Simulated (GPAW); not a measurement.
# Cost against accuracy in the optics of SiC (Moissanite 3C), part 2 of 2

Settings are changed, step by step, from a base run on SiC (Moissanite 3C).

GPAW 26.7.0; DFT, PBE, plane-wave PAW (GPAW data sets), scalar-relativistic, RPA, optical limit.

So far. Step 5 (Scissors of 1.2 eV): ε∞ goes from 6.72 to 5.95 and the main peak goes from 6.80 to 8.01 eV, at about the same cost.

## Step 6: Scissors of 1.6 eV (continued)

The Im ε has structure finer than the step of the table below, so its rows give means over 1 eV, whole bins alone (the curve runs from 0 to 14.0 eV). Peaks (eV: height): base run 6.8: 21.9, 8.3: 13.8; scissors of 1.6 eV 8.4: 21.9, 10.0: 13.8.

The runs together. Table of Im ε by photon energy; means over each step:

```
photon energy (eV)  base run  scissors of 1.6 eV
                 1    0.0339              0.0177
                 2    0.0789              0.0387
                 3     0.161              0.0683
                 4     0.475               0.119
                 5      3.12               0.235
                 6      9.63                1.15
                 7      16.2                5.22
                 8      11.0                14.5
                 9      8.54                12.2
                10      6.11                11.2
                11      3.88                7.27
                12      2.71                5.68
                13      2.26                2.91
```

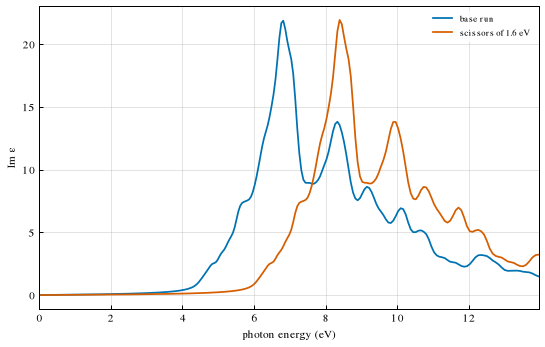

Im ε, plotted against photon energy.

ε∞ goes from 6.72 to 5.75 and the main peak goes from 6.80 to 8.41 eV, at about the same cost.

## Step 7: Scissors of 2 eV

df.py

```python
from gpaw.response.df import DielectricFunction

df = DielectricFunction('full.gpw', frequencies={'type': 'nonlinear', 'domega0': 0.03, 'omega2': 8},
                        ecut=50,
                        eta=0.15,
                        nbands=17,
                        eshift=2.0,
                        txt='df.txt')
for direction in ['x']:
    df.get_dielectric_function(xc='RPA', direction=direction, filename=f'df_{direction}.csv')
```

Command:

```bash
OMP_NUM_THREADS=1 python df.py
```

Numbers of over 12 decimals in the logs are rounded to 6 here.

Output:

```text
Using integrator: PointIntegrator
NonLinearFrequencyDescriptor(from 0.000 to 49.462 eV, 464 points)
Nonperiodic BCs:  [False False False]
Using integrator: PointIntegrator
NonLinearFrequencyDescriptor(from 0.000 to 49.462 eV, 464 points)
Nonperiodic BCs:  [False False False]

Calculating chi0 body with:
    Ground state adapter containing:
    Number of spins: 1
    Number of kpoints: 2744
    Number of irreducible kpoints: 104
    Number of completely occupied states: 4
    Number of partially occupied states: 4

    Linear response parametrization:
    q_c: [0.0, 0.0, 0.0]
[...]
Calculating chi0 optical extensions with:
    Ground state adapter containing:
    Number of spins: 1
    Number of kpoints: 2744
    Number of irreducible kpoints: 104
    Number of completely occupied states: 4
    Number of partially occupied states: 4

    Linear response parametrization:
    Number of frequency points: 464
    Planewave cutoff: 50.0
    Number of bands: 17
    Number of planewaves: 15
    Broadening (eta): 0.15
Integrating chi0 head and wings.

Symmetries of q_c:
    Direct symmetries (Uq -> q): 24
    Indirect symmetries (TUq -> q): 24
In total 48 allowed symmetries.

104 groups of equivalent kpoints. 96.209913% reduction.

Integral kind: spectral function wings
```

Run time: 4.2 s. Hardware: 1 thread of Intel Xeon Platinum 8375C at 2.90GHz (Ice Lake), shared host; peak memory 0.2 GiB.

Read-outs, printed or worked out from the files:

| Property | Result |
| --- | --- |
| electronic dielectric constant ε∞, mean over x, y and z (by symmetry where fewer were run) | 5.555 |
| main peak of Im epsilon, first axis | 8.806 eV |

The Im ε has structure finer than the step of the table below, so its rows give means over 1 eV, whole bins alone (the curve runs from 0 to 14.0 eV). Peaks (eV: height): base run 6.8: 21.9, 8.3: 13.8; scissors of 2 eV 8.8: 21.8, 10.3: 13.8.

The runs together. Table of Im ε by photon energy; means over each step:

```
photon energy (eV)  base run  scissors of 2 eV
                 1    0.0339            0.0154
                 2    0.0789            0.0334
                 3     0.161            0.0578
                 4     0.475            0.0968
                 5      3.12             0.175
                 6      9.63             0.486
                 7      16.2              3.13
                 8      11.0              9.65
                 9      8.54              16.3
                10      6.11              11.0
                11      3.88              8.60
                12      2.71              6.16
                13      2.26              3.92
```

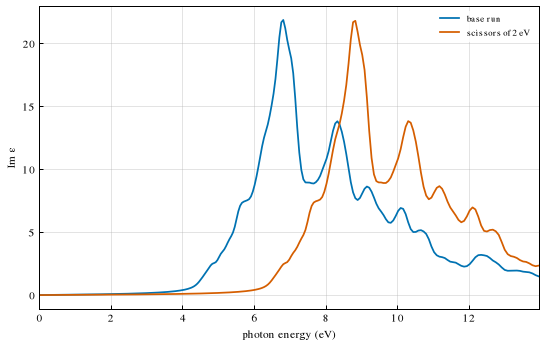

Im ε, plotted against photon energy.

ε∞ goes from 6.72 to 5.55 and the main peak goes from 6.80 to 8.81 eV, at about the same cost.

## Step 8: Cost and result

Times are for 1 thread of Intel Xeon Platinum 8375C at 2.90GHz (Ice Lake), shared host. Results by setting:

```
no.                       run  electronic dielectric constant ε∞, mean over x, y and z (by symmetry where fewer were run)  main peak of Im epsilon, first axis (eV)   time  memory (GiB)
  1  dielectric function, RPA                                                                                       6.719                                     6.805  4.3 s           0.2
  2        scissors of 0.4 eV                                                                                       6.438                                     7.205  5.2 s           0.2
  3        scissors of 0.8 eV                                                                                       6.184                                     7.605  4.2 s           0.2
  4        scissors of 1.2 eV                                                                                       5.955                                     8.005  3.9 s           0.2
  5        scissors of 1.6 eV                                                                                       5.745                                     8.405  3.8 s           0.2
  6          scissors of 2 eV                                                                                       5.555                                     8.806  4.2 s           0.2
```

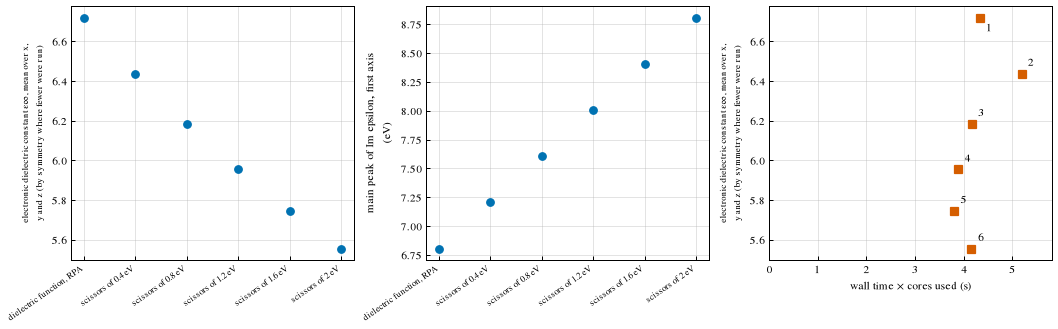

The series as plots; the last panel sets the first result against cost, with the runs numbered as in the table.

## Step 9: Results

```yaml
electronic_dielectric_constant_eps_infinity_mean_over_x_y_and_z_by_symmetry_where_fewer_were_run_rpa: 6.72
main_peak_of_im_epsilon_first_axis: 6.80 eV
```

ε∞ moves most in “scissors of 2 eV” (-17 %), “scissors of 1.6 eV” (-14 %) and “scissors of 1.2 eV” (-11 %). Local fields change the static value along x from 7.11 to 6.72 (-5 %). Across the runs of step 8 the electronic dielectric constant ε∞, mean over x, y and z (by symmetry where fewer were run) runs from 5.55 (scissors of 2 eV) to 6.72 (dielectric function, RPA). Excitons and phonon-assisted transitions are missing; PBE gaps are as a rule too small, which pulls the onset down and ε∞ up. The sum runs over mesh points, so small or evenly spaced maxima can still be ripples of the mesh.

[Machine, clock and banner lines and Python warnings are left out of the logs.]

[Logs are printed without paths, hosts, clocks, repeated set-up lines and the standing remarks that a program may print on its own settings, such as how far it seeks lower states.]

[Hosts, paths, dates, database ids (printed as entryN), source tags and the programs' standing remarks are cut or masked in the printed files.]
